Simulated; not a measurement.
# AlAs (F-43m): from the cell to its phonons, part 3 of 3

Aim: the vibrations of AlAs (F-43m), their spectra, and whether the structure is stable.

DFT LDA, scalar-relativistic, plane waves, PAW; PAW set soft_1.

So far. Step 5 (Tight relaxation, k-mesh 12×12×12): The forces vanish by symmetry and the pressure is 0.004 GPa, within the tolerances set. The cell now holds 22.29 Å³/atom. Step 6 (Modes at Γ): Before it was imposed, the acoustic sum rule was missed by 5.1e-5 eV/Å² and the charge sum rule by 8.3e-5 e. Small misses are needed for a sound result but don't prove that mesh and cutoff are converged. Against the first mesh the highest mode moved by -0.0 cm⁻¹. The relaxed cell has a = 5.629 Å (conventional setting).

### 7. Phonons on a q mesh (continued)

The phonon density of states has structure finer than the step of the table below, so its rows give means over 25 cm⁻¹, whole bins alone (the curve runs from 2.5 to 398 cm⁻¹). Peaks (cm⁻¹: height): 97.5: 0.0484, 192.5: 0.0444, 332.5: 0.109, 347.5: 0.103.

Tetrahedra on a 20×20×20 mesh, mean over bins of 5 cm-1. Interpolated from a 4×4×4 q mesh. Phonon density of states against wavenumber; means over each step:

| wavenumber (cm⁻¹) | phonon density of states (1/cm⁻¹/cell) |
| --- | --- |
| 25 | 8.8e-4 |
| 50 | 0.00437 |
| 75 | 0.0214 |
| 100 | 0.0356 |
| 125 | 0.0214 |
| 150 | 0.00399 |
| 175 | 0.0103 |
| 200 | 0.0219 |
| 225 | 1.1e-4 |
| 250 | 0 |
| 275 | 0 |
| 300 | 0 |
| 325 | 0.0321 |
| 350 | 0.0653 |
| 375 | 0.0198 |

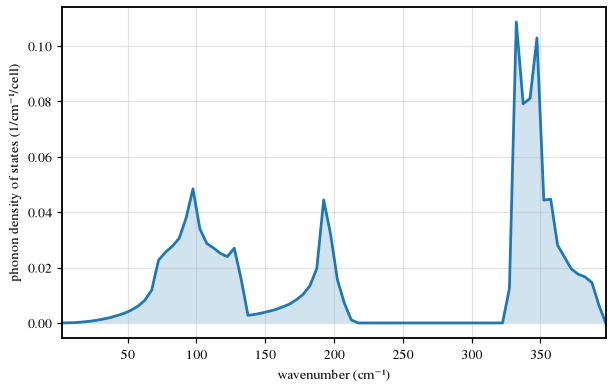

Phonon density of states against wavenumber.

The partial phonon density of states has structure finer than the step of the table below, so its rows give means over 25 cm⁻¹, whole bins alone (the curve runs from -10 to 416 cm⁻¹). Peaks (cm⁻¹: height): Al 97.2: 0.0113, 346.6: 0.0693; As 97.2: 0.0321, 193.7: 0.0381, 346.6: 0.0216.

Phonopy on the run's constants, 17x17x17 mesh, Gaussian sigma 3.0 cm-1. Interpolated from a 4×4×4 q mesh. Partial phonon density of states against wavenumber; means over each step; values in 1/cm⁻¹/cell:

| wavenumber (cm⁻¹) | Al | As |
| --- | --- | --- |
| 25 | 2.6e-4 | 7.4e-4 |
| 50 | 0.00114 | 0.00321 |
| 75 | 0.00555 | 0.0160 |
| 100 | 0.00911 | 0.0259 |
| 125 | 0.00552 | 0.0160 |
| 150 | 6.9e-4 | 0.00346 |
| 175 | 0.00104 | 0.00950 |
| 200 | 7.8e-4 | 0.0208 |
| 225 | 1.1e-6 | 2.0e-4 |
| 250 | 0 | 0 |
| 275 | 0 | 0 |
| 300 | 0 | 0 |
| 325 | 0.0247 | 0.00744 |
| 350 | 0.0513 | 0.0139 |
| 375 | 0.0174 | 0.00218 |
| 400 | 0.00245 | 5.5e-4 |

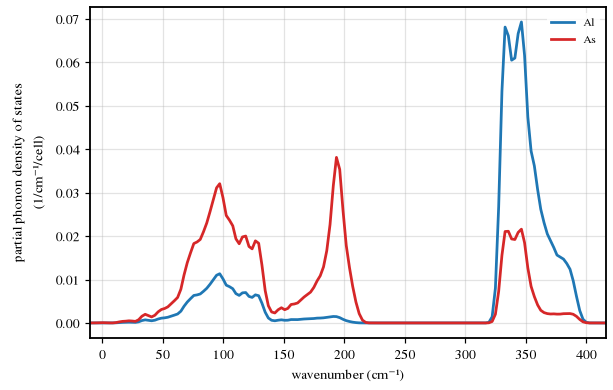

Partial phonon density of states against wavenumber.

Second derivatives of the energy by pair, one row for each kind of neighbour of each atom listed. Each entry sums the pair over the periodic images of the supercell that the q mesh stands for, and in a polar crystal it holds the long-range dipole part too. Force constants by pair, by row:

| atom | neighbour | distance (Å) | third of the trace (eV/Å²) | along the pair's line (eV/Å²) |
| --- | --- | --- | --- | --- |
| Al1 | itself | 0 | 9.951 | – |
| Al1 | As | 2.437 | -2.403 | -5.939 |
| Al1 | Al | 3.98 | 0.0121 | -0.5397 |
| Al1 | As | 4.667 | -0.0079 | 0.0944 |
| Al1 | Al | 5.629 | -0.0153 | -0.0623 |
| Al1 | As | 6.134 | -0.0015 | 0.1346 |
| Al1 | Al | 6.894 | -0.0296 | -0.0773 |
| Al1 | As | 7.312 | 0.0109 | 0.0273 |
| Al1 | As | 7.312 | 0.0066 | 0.0248 |
| As2 | itself | 0 | 10.76 | – |
| As2 | Al | 2.437 | -2.403 | -5.939 |
| As2 | As | 3.98 | -0.0794 | -0.4714 |
| As2 | Al | 4.667 | -0.0079 | 0.0944 |
| As2 | As | 5.629 | -0.0011 | -0.0263 |
| As2 | Al | 6.134 | -0.0015 | 0.1346 |
| As2 | As | 6.894 | -0.0042 | -0.0313 |
| As2 | Al | 7.312 | 0.0109 | 0.0273 |
| As2 | Al | 7.312 | 0.0066 | 0.0248 |

Harmonic thermodynamic functions per atom, from the density of states. Interpolated from a 4×4×4 q mesh. Thermodynamic functions, by row:

| T (K) | F_vib (meV/atom) | S (J/mol-atom/K) | C_V (J/mol-atom/K) |
| --- | --- | --- | --- |
| 0 | 43.96 | 0 | 0 |
| 50 | 43.57 | 2.601 | 5.366 |
| 100 | 40.75 | 8.338 | 11.64 |
| 200 | 26.34 | 19.11 | 19.16 |
| 300 | 1.99 | 27.5 | 21.99 |
| 400 | -30.02 | 34.02 | 23.19 |
| 500 | -68.08 | 39.26 | 23.8 |
| 600 | -111.1 | 43.63 | 24.13 |
| 700 | -158.3 | 47.37 | 24.34 |
| 800 | -209.1 | 50.63 | 24.48 |
| 900 | -263.1 | 53.52 | 24.58 |
| 1000 | -320 | 56.11 | 24.64 |

Harmonic mean-square displacement, third of the trace. Interpolated from a 4×4×4 q mesh. Mean square displacements, by row:

| T (K) | Al1 U_eq (Å²) | As2 U_eq (Å²) |
| --- | --- | --- |
| 0 | 0.00276 | 0.00177 |
| 100 | 0.00401 | 0.00307 |
| 300 | 0.00902 | 0.00794 |
| 600 | 0.01732 | 0.01561 |

Symmetry leaves 8 wavevectors to solve. The lowest mode among them, the acoustic zeros apart, lies at q = (0, 0, 0.25) and is real, 59.0 cm⁻¹.

### 8. Results

- space group after relaxation (within 0.01 Å): F-43m
- volume per atom: 22.3 Å³
- gap on the k-mesh: 1.32 eV
- highest optical mode at the zone centre (no LO-TO term): 358 cm⁻¹
- top of the zone-centre spectrum with the field: 394 cm⁻¹
- lowest optical zone-centre mode: 358 cm⁻¹
- mean high-frequency dielectric constant: 9.44
- mean static dielectric constant: 11.4
- largest Born charge (third of the trace): 2.15 e
- lowest mode on the q mesh (acoustic modes at Γ apart): 59.0 cm⁻¹
- highest frequency on the path or at a solved wavevector: 394 cm⁻¹
- zero-point energy per atom: 44.0 meV
- heat capacity at 300 K: 22.0 J/(mol atoms K)
- vibrational entropy at 300 K: 27.5 J/(mol atoms K)
- Debye temperature (second moment): 491 K
- imaginary modes on the 4×4×4 q mesh: none

In words: The structure is a minimum as far as tested: no mode is imaginary at the 8 irreducible wavevectors of the 4×4×4 mesh, and the softest away from the acoustic zeros lies at 59 cm⁻¹. Without the field, the optical modes at Γ form one degenerate level at 358 cm⁻¹. The highest mode in this list at Γ, 358.4 cm⁻¹, is mostly motion of Al (74 % of the kinetic energy). With the macroscopic field of the longitudinal modes the top of the zone-centre spectrum lies at 394 cm⁻¹, against 358 cm⁻¹ without it. Lattice motion raises the mean dielectric constant from 9.438 to 11.44. The strongest infrared line is at 358 cm⁻¹. Averaged over orientations, the strongest Raman line at 532 nm and 300 K is at 358 cm⁻¹, among the modes without the field; their longitudinal partners can be Raman active too. The tensors are the static, non-resonant ones, while 532 nm light (2.33 eV) lies above the computed gap. On the path and the mesh, the widest gap between branches runs from 213 to 327 cm⁻¹. With the field response the log warns that the k mesh is coarse for the force constants too, so the frequencies may not be converged. The program warns that the interpolation holds no quadrupole term, so branches close to Γ can be off in this crystal. The PAW files were made for PBE and serve the other functionals too. These are harmonic frequencies at zero temperature: anharmonic shifts, linewidths and thermal expansion are left out.

Measured cost of this study's runs, whether or not they are used above (LDA, AlAs, 2 atoms, cutoff 420 eV), all on 4 threads of Arm Neoverse V2, shared host:

| run | k-mesh | q-mesh | runs | wall time |
| --- | --- | --- | --- | --- |
| SCF | 6×6×6 | – | 1 | 0.45 s |
| cell relaxation | 8×8×8 | – | 2 | 1.1 to 2 s each |
| DFPT phonons and Raman tensors | 8×8×8 | – | 1 | 55 s |
| cell relaxation | 12×12×12 | – | 1 | 2.2 s |
| DFPT phonons and Raman tensors | 12×12×12 | – | 1 | 1.7 min |
| DFPT phonons | 12×12×12 | 4×4×4 | 1 | 2.9 min |

[Hosts, paths, dates, database ids (printed as entryN), source tags and the programs' standing remarks are cut or masked in the printed files.]
